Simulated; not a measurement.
# F_O in ZnO (P6_3mc), charge 0, part 2 of 2

Aim: the structure, spin and electronic states of F_O in ZnO (P6_3mc) with charge 0. The model is a cell of 72 host atoms with 1 O taken out and 1 F put in.

Plane-wave PAW DFT, r2SCAN; relaxation and single points of a defect supercell.

So far: The starting structure; Geometry, r2SCAN.

### 2. Geometry, r2SCAN (continued)

Level of this step: plane-wave PAW DFT, r2SCAN; relaxation of all atoms of a defect supercell; PAW set soft_1.

The steps of the relaxation:

| step | energy less that of the first step (eV) | largest force component (eV/Å) |
| --- | --- | --- |
| 1 | 0.0000 | 1.9684 |
| 2 | -0.8479 | 1.2244 |
| 3 | -1.4937 | 0.0541 |
| 4 | -1.4937 | 0.0543 |
| 5 | -1.4971 | 0.0163 |

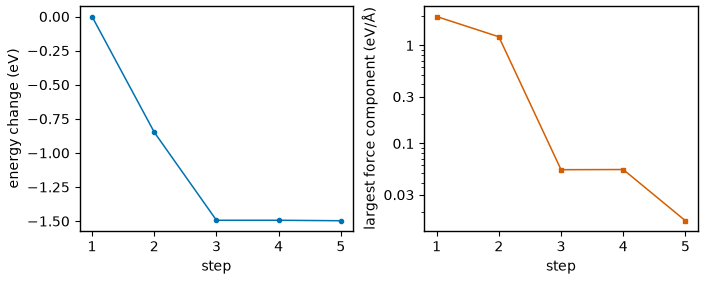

Energy and largest force along the relaxation.

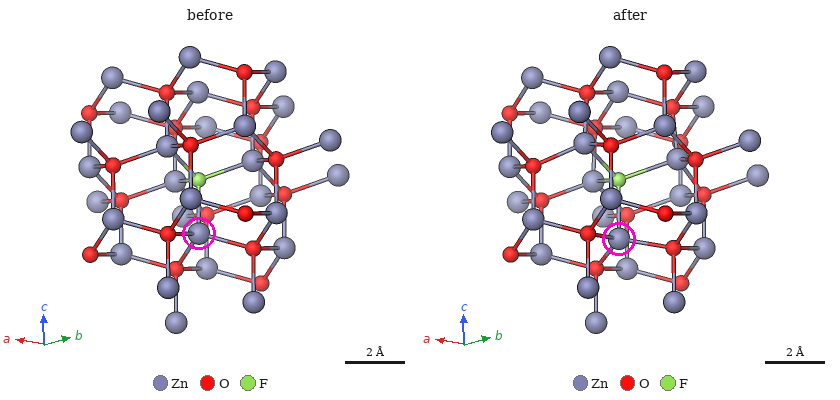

Before and after: the atoms that start within 5 Å of the centre. Zn33, which moves most, is ringed if it is among them.

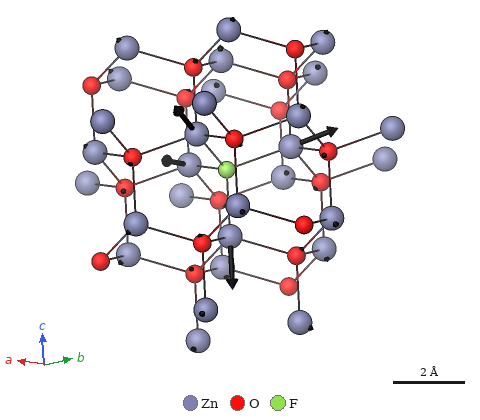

Displacements in the relaxation from the typed sites near the centre, exaggerated, the mean shift taken out; the longest in the cell stands for 0.20 Å.

The atoms that moved most (Å, from the sites as typed, ahead of the random displacement, the mean shift of all atoms taken out):

| atom | dx | dy | dz | length |
| --- | --- | --- | --- | --- |
| Zn33 | 0.001 | -0.001 | -0.199 | 0.199 |
| Zn62 | 0.149 | 0.087 | 0.065 | 0.185 |
| Zn30 | 0.000 | -0.171 | 0.063 | 0.182 |
| Zn38 | -0.148 | 0.086 | 0.062 | 0.182 |
| O39 | 0.000 | 0.000 | 0.029 | 0.029 |
| Zn37 | 0.000 | 0.000 | 0.028 | 0.028 |
| Zn34 | -0.017 | 0.009 | -0.012 | 0.023 |
| Zn26 | -0.001 | -0.018 | -0.011 | 0.021 |

The largest force component ends at 0.0163 eV/Å, within the tolerance of 0.02 eV/Å. The energy fell by 1.50 eV, counted from the randomly displaced start.

Neighbours of F35 at the end:

| atom | distance (Å) |
| --- | --- |
| Zn30 | 2.150 |
| Zn38 | 2.153 |
| Zn62 | 2.153 |
| Zn33 | 2.181 |
| O60 | 3.205 |
| O28 | 3.205 |
| O32 | 3.207 |
| O36 | 3.207 |
| O64 | 3.208 |
| O40 | 3.209 |
| O27 | 3.231 |
| O59 | 3.231 |
| O11 | 3.232 |
| O3 | 3.233 |
| O67 | 3.233 |
| O43 | 3.233 |

### 3. Levels and charges at this geometry

The relaxed structure is kept and the sampling changed to a 2×2×2 shifted mesh. This run also reports how far each state near the gap is spread, and the spin density at the nuclei.

The sampling is now a 2×2×2 shifted mesh.

Input file q0_M1.point/input.yaml:

```yaml
crystal:
  checkpoint: "../q0_M1.relax.run"
  host: checkpoint
basis:
  ecutwfc: 500
  xc_grid: 2
hamiltonian:
  xc: r2scan
  pseudopotentials: { kind: paw, paw: { folder: soft_1 } }
kpoints:
  mp_grid: { grid: [2, 2, 2], shift: [0.5, 0.5, 0.5] }
magnetization:
  spin_polarized: true
  initial_magnetization: 1
  spin_locking: { lock_magnetization: hard }
scf:
  occupations: { method: fermi_dirac, width: 0.01 }
  max_iter: 60
output:
  forces: true
  eigenvalues: true
  charged_corrections:
    epsilon: [5.3, 5.3, 5.34]
    static_epsilon: [10.07, 10.07, 10.93]
    defect_position: [0.555556, 0.444444, 0.439946]
  eigenstates: { localisation: true }
  populations: true
  efg: {}
checkpoint:
  read: "../q0_M1.relax.run"
  write: "../q0_M1.point.run"
  compress: false
  write_wavefunctions: false
  write_every: 100000
```

Run with:

```
dft run input.yaml --threads 4 --pin off --max-ram 15073MiB --backend cpu --events-out ev --progress --plain --runs-dir out
```

Numbers of over 12 decimals in the logs are rounded to 6 here.

Output:

```text
[...]
crystal.checkpoint: the structure is that of <dir>, a `relax` run, at its step 5: its result, under r2scan at a charge of 0 e; 72 atoms read, 0 with a starting moment; crystal.structure_sha256 for this input is
[...]
Crystal: 72 atoms, lattice volume = 850.248 Å³
Basis set: ecut = 500 eV, 21561 PW (Γ), exchange–correlation on 144×144×160 points (8 copies of the dense FFT grid, shifted against one another)
Bands: 397, of which v1, the nominal top of the filled ones, is band 325 counted from 1 (324 counted from 0)
Symmetry: 1 space group operations
[...]
k-points: 4 of 8 (time reversal used)
[...]
Stability of the state it starts from, as read at its close in the collinear treatment: not read, because the mixer in use, unlike msr1, does not test its closes by its own steps (another_mixer); its run was given moments
Starting moments: Σ|m| = 1 μB on 72 of 72 sites; this step starts from the density that it was given
[...]
SCF iter   9: F=-140458.181498 eV  HF=-140458.181498 eV  |F-HF|=3.73e-9  |Δ(HF+E_count)|=   1.56e-8  Δρ=1.40e-6 (↑1.40e-6 ↓1.40e-6)  dr2=4.08e-8  dr2_τ=5.32e-10  dr2_m=4.38e-10  M=1.000 μB ∫|m|=1.021 μB  ethr=1.51e-11  ⟨swp⟩=3.0  Hψ=8078  notcnv=0
SCF 1 converged in 9 iterations: F = -140458.181498 eV  dr2 = 4.08e-8
[...]
this state was not tested for a lower state beside it, because the mixer in use, unlike msr1, does not test its closes by its own steps (another_mixer; see scf.mixing.algorithm and scf.lower_state_search)
SCF converged after 9 iterations
Magnetization: 1.0000 μB (325.0000 up, 324.0000 down)
Absolute magnetization: 1.0373 μB (∫|ρ↑−ρ↓|, with the PAW one-centre terms)
[...]
Per-site moments (μB) at R_I (Å): [(0.00182287, 0.809058), (0.00176247, 0.810619), (0.011094, 0.793716), [... 69 left out ...]
Free energy (F): -140458.181498 eV
[...]
Internal energy: -140458.181498 eV  (E = F + TS)
E sigma→0 (E₀):  -140458.181498 eV
Fermi energy:    9.159168 (↑ 9.812787, ↓ 7.871553) eV
[...]
--- Forces (eV/Å), atoms counted from 1 ---
  atom   1  Zn    -0.01227664     0.00285029    -0.00495745
  atom   2  Zn     0.00490995    -0.00523695    -0.00066431
  [... 25 atoms left out ...]
  atom  28  O      0.00573692     0.00464882     0.00296179
  [... 1 atom left out ...]
  atom  30  Zn     0.01005815    -0.00836618     0.01110216
  [... 1 atom left out ...]
  atom  32  O      0.00736516    -0.00081677    -0.01395550
  atom  33  Zn    -0.01020717     0.00932291    -0.02155261
  [... 1 atom left out ...]
  atom  35  F     -0.00041469     0.00421412     0.00746432
  atom  36  O      0.01018145    -0.01251418     0.00018813
  [... 1 atom left out ...]
  atom  38  Zn    -0.00253568     0.00014638     0.01116062
  [... 1 atom left out ...]
  atom  40  O      0.01022557    -0.00491837    -0.01725156
  [... 19 atoms left out ...]
  atom  60  O      0.00235618    -0.00655323     0.00353590
  [... 1 atom left out ...]
  atom  62  Zn     0.00709518    -0.00912756     0.00714367
  [... 10 atoms left out ...]
  max |Σ_I F_I| component: 1.82e-2 eV/Å
--- PAW observables at the nuclei: V_zz in 10²¹ V/m², potentials from the cell's mean, atoms counted from 1 ---
  [... 54 lines on atoms farther from the defect left out ...]
  atom  28  O  V_zz =    +0.860113   η = 0.1207   by run symmetry: allowed
            electrostatic potential = -623.854707 V   contact ρ = 2155.609845 e/Å³   contact ρ_s (e/Å³): all electrons +0.452434, valence +0.447667
  [... 2 lines on atoms farther from the defect left out ...]
  atom  30  Zn V_zz =   +11.098116   η = 0.0581   by run symmetry: allowed
[...]
atom  32  O  V_zz =    +0.851961   η = 0.4233   by run symmetry: allowed
[...]
atom  33  Zn V_zz =   +11.946972   η = 0.0091   by run symmetry: allowed
[...]
atom  35  F  V_zz =    -0.392287   η = 0.1784   by run symmetry: allowed
[...]
atom  36  O  V_zz =    +0.939362   η = 0.0427   by run symmetry: allowed
[...]
atom  38  Zn V_zz =   +11.145262   η = 0.0652   by run symmetry: allowed
[...]
atom  40  O  V_zz =    +0.851163   η = 0.5908   by run symmetry: allowed
[...]
atom  60  O  V_zz =    +0.864438   η = 0.1238   by run symmetry: allowed
[...]
atom  62  Zn V_zz =   +11.161890   η = 0.0571   by run symmetry: allowed
[...]
--- Band table (eV; the first three rows and the last of 8) ---
[...]
[... further k-points left out ...]
--- Löwdin populations: 72 sites ---
  site symbol       q [e]    m [muB]
     0     Zn     10.5288     0.0154
     1     Zn     10.5291     0.0133
  [... 25 atoms left out ...]
    27      O      7.3180     0.0113
  [... 1 atom left out ...]
    29     Zn     10.5447     0.0253
  [... 1 atom left out ...]
    31      O      7.3168     0.0117
    32     Zn     10.5427     0.0221
  [... 1 atom left out ...]
    34      F      7.7515     0.0037
    35      O      7.3180     0.0112
  [... 1 atom left out ...]
    37     Zn     10.5452     0.0257
  [... 1 atom left out ...]
    39      O      7.3167     0.0117
  [... 19 atoms left out ...]
    59      O      7.3181     0.0113
  [... 1 atom left out ...]
    61     Zn     10.5450     0.0254
  [... 10 atoms left out ...]
  spilling = 0.009098 (of n_electrons = 649.000000)
```

The job ended after 8 min (4 threads of Arm Neoverse V2, shared host; peak memory 8.2 GiB).

In the SCF lines HF is the Harris–Foulkes energy and dr2 the Hartree energy of the density residual, in eV; the loop may stop once dr2 is under the threshold and the program's other checks hold. Hψ counts applications of the Hamiltonian.

Under r2SCAN at a 2×2×2 shifted mesh the largest force component on this structure is 0.02 eV/Å.

States next to the filling edge at the first k-point, on the run's own zero (eigenstates.tsv). The participation number counts the atoms that a state is spread over, of 72; bands count from 0.

| spin | band | energy (eV) | occupation | participation | largest share on | share |
| --- | --- | --- | --- | --- | --- | --- |
| down | 318 | 6.447 | 1.00 | 49.7 | O72 | 0.04 |
| down | 319 | 6.504 | 1.00 | 55.2 | O44 | 0.03 |
| down | 320 | 6.513 | 1.00 | 54.1 | O15 | 0.04 |
| down | 321 | 6.524 | 1.00 | 53.3 | O31 | 0.04 |
| down | 322 | 6.655 | 1.00 | 56.5 | O55 | 0.03 |
| down | 323 | 6.734 | 1.00 | 54.1 | O23 | 0.04 |
| down | 324 | 9.475 | 0.00 | 70.3 | F35 | 0.02 |
| down | 325 | 10.314 | 0.00 | 55.9 | Zn30 | 0.03 |
| down | 326 | 10.392 | 0.00 | 58.7 | Zn38 | 0.03 |
| down | 327 | 10.633 | 0.00 | 68.7 | F35 | 0.02 |
| down | 328 | 11.233 | 0.00 | 55.5 | O7 | 0.03 |
| up | 319 | 6.486 | 1.00 | 55.4 | O15 | 0.03 |
| up | 320 | 6.496 | 1.00 | 53.6 | O15 | 0.04 |
| up | 321 | 6.506 | 1.00 | 53.1 | O31 | 0.04 |
| up | 322 | 6.637 | 1.00 | 56.5 | O55 | 0.03 |
| up | 323 | 6.718 | 1.00 | 54.1 | O23 | 0.04 |
| up | 324 | 9.433 | 1.00 | 70.2 | F35 | 0.02 |
| up | 325 | 10.271 | 0.00 | 55.8 | Zn30 | 0.03 |
| up | 326 | 10.352 | 0.00 | 58.7 | Zn38 | 0.03 |
| up | 327 | 10.592 | 0.00 | 68.5 | F35 | 0.02 |
| up | 328 | 11.192 | 0.00 | 55.5 | O7 | 0.03 |
| up | 329 | 11.293 | 0.00 | 57.3 | O52 | 0.03 |

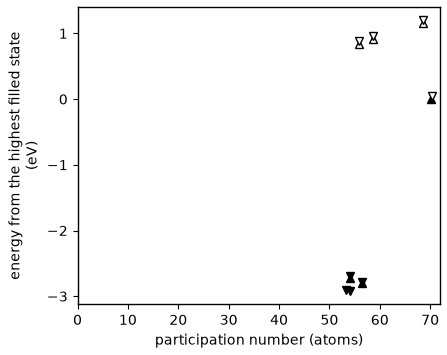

States next to the filling edge at the first k-point: energy against spread. Filled marks are occupied, open marks empty; triangles up and down are the spins.

Valence electrons by atom (Löwdin), nearest atoms first, with the excess over far atoms of the same element, which can also hold differences between inequivalent host sites (the log counts sites from 0):

| atom | distance from the centre (Å) | electrons | excess |
| --- | --- | --- | --- |
| F35 | 0.01 | 7.752 | - |
| Zn38 | 2.15 | 10.545 | 0.012 |
| Zn30 | 2.15 | 10.545 | 0.012 |
| Zn62 | 2.16 | 10.545 | 0.012 |
| Zn33 | 2.17 | 10.543 | 0.010 |
| O36 | 3.20 | 7.318 | -0.001 |
| O28 | 3.20 | 7.318 | -0.001 |
| O60 | 3.20 | 7.318 | -0.001 |

The atoms' spheres hold 0.43 of the 1 μB, none over 0.02 μB.

Contact couplings A = (2/3) μ0 ge μB gN μN ρs / (2S h), for each element's most abundant magnetic isotope:

| atom | isotope | distance from the centre (Å) | contact spin density (e/Å³) | A (MHz) |
| --- | --- | --- | --- | --- |
| F35 | 19F | 0.01 | 0.497 | 309.6 |
| O43 | 17O | 3.23 | 0.504 | -45.3 |
| O11 | 17O | 3.22 | 0.504 | -45.2 |
| O40 | 17O | 3.21 | 0.502 | -45.1 |
| O59 | 17O | 3.24 | 0.497 | -44.7 |
| O27 | 17O | 3.24 | 0.497 | -44.7 |
| O67 | 17O | 3.23 | 0.497 | -44.7 |
| O3 | 17O | 3.23 | 0.497 | -44.6 |
| O64 | 17O | 3.22 | 0.494 | -44.4 |
| O32 | 17O | 3.21 | 0.493 | -44.3 |

From the caveats of place-levels on the r2SCAN run of this state at a 2×2×2 shifted mesh, each cut to its opening words:

- charge 0 (1 μB): a band-filling correction moves a carrier to the host's band edge, which changes its energy by -0.798 eV
- charge 0 (1 μB): its alignment with the host at atomic sites is doubtful: the mean over the far sites moves by -0.0555 eV from their farther parts to their nearer, more than [...]
- charge 0 (1 μB): its moments are held at its close (magnetization.spin_locking), by a field of 0.274 eV a Bohr magneton, and its energy and levels are of the state that this [...]
- charge 0 (1 μB): flagged: stability check not made

### 4. Results

```yaml
charge: 0
total_moment: 1.00 μB, locked in the input
energy_gained_in_the_first_finished_relaxation_of_this_state_as_set_up: 1.50 eV, from the randomly displaced start
largest_displacement_from_the_ideal_sites: 0.20 Å
neighbours_of_f35: Zn 2.15, Zn 2.15, Zn 2.15, Zn 2.18, O 3.20, O 3.21, O 3.21, O 3.21, O 3.21, O 3.21, O 3.23, O 3.23, O 3.23, O 3.23 Å
move_of_f35_off_its_site: 0.00 Å
states_at_the_filling_edge: highest filled above lowest empty
```

**Reading.** At charge 0 the cell relaxes by 1.50 eV from its start (a figure that depends in part on that start) in its first finished relaxation; after the last one (r2SCAN) atoms stand up to 0.20 Å from the ideal sites. place-levels (r2SCAN) holds charge 0 at 1 μB, and puts (+1/0) at 1.26 eV (with band filling) and (0/−1) at 1.26 eV (with band filling) above the valence top, with a gap of 1.23 eV. The energy fell by 1.497 eV from the randomly displaced start; against the sites as typed, Zn33 ends farthest off, by 0.20 Å, once the mean shift is taken out. Under r2SCAN at a 2×2×2 shifted mesh, the highest filled level lies above the lowest empty one, over k-points or spin channels, under a smearing of 0.01 eV. Under r2SCAN at a 2×2×2 shifted mesh, the place-levels run that reads this state adds a band-filling term of -0.80 eV, which it does where it finds carriers beyond a band edge of the host. Under r2SCAN the spin or a carrier reads as spread out; as far as it is, those hyperfine couplings shrink as the cell grows and aren't those of a centre alone. Keep in mind: r2SCAN makes the gap too small and tends to spread out bound carriers.

[Logs are printed without paths, hosts, clocks, repeated set-up lines and the standing remarks that a program may print on its own settings, such as how far it seeks lower states.]

[Hosts, paths, dates, database ids (printed as entryN), source tags and the programs' standing remarks are cut or masked in the printed files.]

[A defect's name tells the site on which it was built; relaxed atoms can leave that site.]

[For some hosts the program warned that the k-mesh of the response run may be too coarse for force constants and the static dielectric constant; such warnings are not shown here.]
